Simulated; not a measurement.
# WNH (singlet): correlated methods under varied settings at a displaced geometry (v1)

What do other methods and options give for WNH (singlet) at this geometry, and how long do they take?

Method: the settings change from run to run; program: unnamed code, Gaussian basis.

12 further runs of the same task are left out: 3 that didn't finish, 9 set aside as unsound or not needed.

### Step 1. The system

The geometry is a PBE0/def2-TZVP stationary point (not a proven minimum) with its atoms shifted at random (size 0.040 Å). No spin-orbit coupling is included. Elements past krypton take def2 core potentials.

3 atoms, charge 0, spin multiplicity 1.

Atoms are counted from 1 here; the program's logs count them from 0.

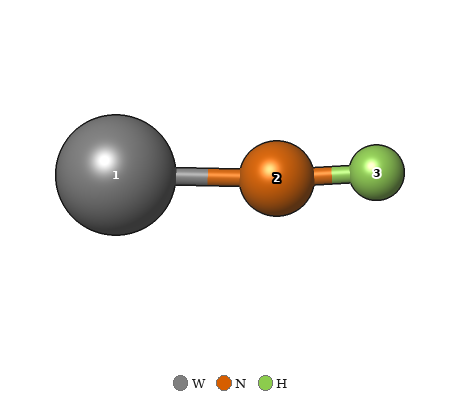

The structure; tungsten grey, nitrogen orange, hydrogen green; atoms are numbered from 1 in the order of the file.

### Step 2. BCCD(T) on RHF/def2-SVP

in.yaml reads:

```yaml
crystal:
  periodic: [false, false, false]
  atoms:
    - {symbol: W, position_ang: [-0.015433, -0.009008, 1.480106]}
    - {symbol: N, position_ang: [-0.016266, -0.025151, -0.214847]}
    - {symbol: H, position_ang: [0.031698, 0.034159, -1.265260]}
basis:
  gaussian: {orbitals: def2-SVP, point_charges: [{charge: 1.00, position_ang: [3.269, -0.494, 0.375]}]}
magnetization: {spin_polarized: false}
correlation: {method: bccd_t, electrons: outside_noble_gas}
scf: {omitted_lower_state_checks: [cluster_reference]}
```

Launch:

```console
dft run in.yaml --threads 1 --pin off --events-out ev --progress --plain --max-ram 2393MiB
```

What it wrote, cut to the lines that bear on the results:

```text
Functional definition: HF
  name "HF"
  cite "Fock, Z. Phys. 61, 126 (1930) doi:10.1007/BF01340294"
  parent pbe
[...]
512 factors; integrals over basis functions are off by at most 9.6e-4 eV
[...]
mean field -3299.95528501 eV, -121.2711199339 hartree, gradient 2.9e-6 eV, S^2 0.000000; 5 other end points of the search recorded, 0 dependent functions left out; unrestricted orbitals would lower it
5 core orbitals not correlated: weight in the atoms' cores, before any rotation towards them, 0.988 or more for the frozen orbitals, at most 0.006 for the correlated occupied ones
reference -3299.95528501 eV, -121.2711199339 hartree; 6, 6 occupied and 40, 40 virtual orbitals, 512 factors
second order -9.13421821 eV of doubles, -0.00000000 eV of singles
cycle   1  -8.06033005 eV  change     1.1e0 eV  update   1.8e-1
[...]
cycle  21  -8.91730460 eV  change    1.0e-6 eV  update   8.8e-6
perturbative correction -0.65854391 eV, -0.0242010423 hartree
Total energy: -3309.53113351 eV, -121.6230258758 hartree
Checks for a lower state left out: cluster_reference
```

Wall time 1.3 s (1 thread of Arm Neoverse V2, shared host).

From the report: correlation -9.5758 eV; largest double amplitude 0.10.

### Step 3. HF/def2-SVP

in.yaml reads:

```yaml
crystal:
  periodic: [false, false, false]
  atoms:
    - {symbol: W, position_ang: [-0.015433, -0.009008, 1.480106]}
    - {symbol: N, position_ang: [-0.016266, -0.025151, -0.214847]}
    - {symbol: H, position_ang: [0.031698, 0.034159, -1.265260]}
basis:
  gaussian: {orbitals: def2-SVP}
magnetization: {spin_polarized: false}
hamiltonian: {xc: hf}
accuracy: high
output: {forces: true, orbitals: {seedname: orbitals}}
```

The command is unchanged.

What it wrote, cut to the lines that bear on the results:

```text
Functional definition: HF
  name "HF"
  cite "Fock, Z. Phys. 61, 126 (1930) doi:10.1007/BF01340294"
  parent pbe
[...]
1031 factors; integrals over basis functions are off by at most 3.5e-9 eV
[...]
mean field -3298.94345648 eV, -121.2339359213 hartree, gradient 1.4e-8 eV, S^2 0.000000; 1 other end points of the search recorded, 0 dependent functions left out
[...]
reference -3298.94345648 eV, -121.2339359213 hartree; 11, 11 occupied and 40, 40 virtual orbitals, 1031 factors
Total energy: -3298.94345648 eV, -121.2339359213 hartree
Atom 0 at    -0.015433    -0.009008     1.480106 Å, force    -0.027152    -0.047443    -0.977406 eV/Å
Atom 1 at    -0.016266    -0.025151    -0.214847 Å, force     0.175554     0.239264    -1.330077 eV/Å
Atom 2 at     0.031698     0.034159    -1.265260 Å, force    -0.148402    -0.191822     2.307483 eV/Å
Dipole moment:     0.014876     0.022863     0.180723 e Å
```

Run time: 1.5 s. Hardware: 1 thread of Arm Neoverse V2, shared host.

### Step 4. CCSD(T) on RHF/def2-SVP

in.yaml, as its differences from that of step 3:

```diff
@@ -9,4 +9,3 @@
 magnetization: {spin_polarized: false}
-hamiltonian: {xc: hf}
-accuracy: high
-output: {forces: true, orbitals: {seedname: orbitals}}
+correlation: {method: ccsd_t, electrons: all}
+output: {forces: true}
```

Same command.

What it wrote, cut to the lines that bear on the results:

```text
Functional definition: HF
  name "HF"
  cite "Fock, Z. Phys. 61, 126 (1930) doi:10.1007/BF01340294"
  parent pbe
[...]
512 factors; integrals over basis functions are off by at most 9.6e-4 eV
[...]
mean field -3298.94336391 eV, -121.2339325195 hartree, gradient 2.6e-6 eV, S^2 0.000000; 4 other end points of the search recorded, 0 dependent functions left out; unrestricted orbitals would lower it
[...]
reference -3298.94336391 eV, -121.2339325195 hartree; 11, 11 occupied and 40, 40 virtual orbitals, 512 factors
second order -12.86101471 eV of doubles, -0.00000000 eV of singles
cycle   1  -11.54687697 eV  change     1.3e0 eV  update   1.9e-1
[...]
cycle  10  -12.41856182 eV  change   1.9e-10 eV  update   1.4e-9
perturbative correction -0.68725661 eV, -0.0252562147 hartree
[...]
Total energy: -3312.04918234 eV, -121.7155624634 hartree
Atom 0 at    -0.015433    -0.009008     1.480106 Å, force    -0.028277    -0.031435     1.019564 eV/Å
Atom 1 at    -0.016266    -0.025151    -0.214847 Å, force     0.143751     0.183196    -2.531475 eV/Å
Atom 2 at     0.031698     0.034159    -1.265260 Å, force    -0.115474    -0.151761     1.511911 eV/Å
Dipole moment:     0.013470     0.018753    -0.057354 e Å
```

Wall time 10 s (1 thread of Arm Neoverse V2, shared host).

From the report: correlation -13.1058 eV; T1 0.025; largest double amplitude 0.10.

### Step 5. The runs in one table

| level | correlated | functions | energy (eV) | time |
| --- | --- | --- | --- | --- |
| BCCD(T) on RHF/def2-SVP (beside a point charge) | outside noble gas | 51 | -3309.5311 | 1.3 s |
| HF/def2-SVP |  | 51 | -3298.9435 | 1.5 s |
| CCSD(T) on RHF/def2-SVP | all | 51 | -3312.0492 | 10 s |

### Step 6. Summary of results

| quantity | value |
| --- | --- |
| runs | 3 |
| quickest | BCCD(T) on RHF/def2-SVP (beside a point charge), 1.3 s |
| slowest | CCSD(T) on RHF/def2-SVP, 10 s |

Total energies in different bases, with other cores or another treatment of relativity can't be set against each other. CCSD(T) on RHF/def2-SVP took 8 times as long as BCCD(T) on RHF/def2-SVP (beside a point charge); the jobs differ in more than the method.
